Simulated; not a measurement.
# Ca₃SnO: zone-centre modes as displacements

Ca₃SnO, cubic, space group Pm3̄m (No. 221), a = 4.774 Å. The arrows show how the atoms move in three of the vibrations at the zone centre; half a period later all arrows turn round. Modes computed with PBEsol by linear response (a plane-wave cutoff of 420 eV and 8 × 8 × 8 k-points), at the computed lattice constants.

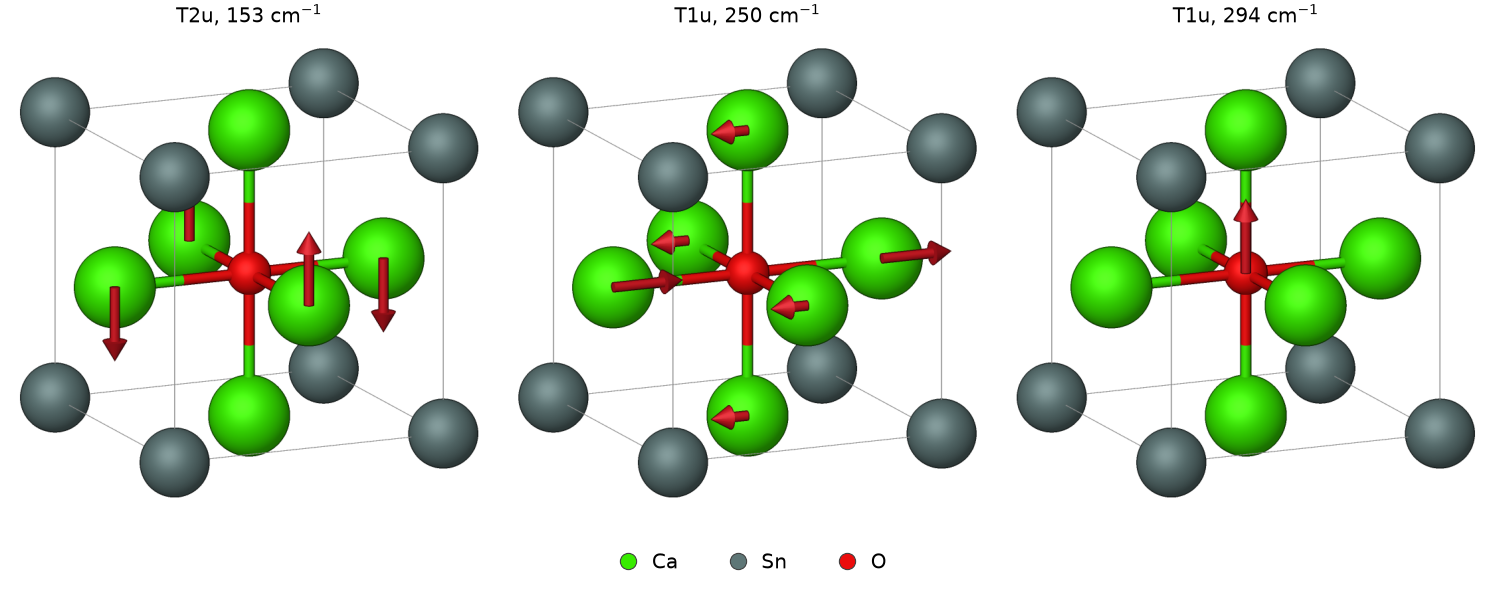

The T2u mode at 153 cm⁻¹ is threefold, so the motion can also point elsewhere; in it only Ca atoms move. The T1u mode at 250 cm⁻¹ is threefold, so the motion can also point elsewhere; in it Ca has 100 % of the kinetic energy. The T1u mode at 294 cm⁻¹ is threefold, so the motion can also point elsewhere; in it O has 91 % of the kinetic energy.

Measured cost: 54 s on 4 threads of Arm Neoverse V1, shared host (DFPT phonons, PBEsol, Ca3SnO, 5 atoms, k-mesh 8×8×8, cutoff 420 eV).
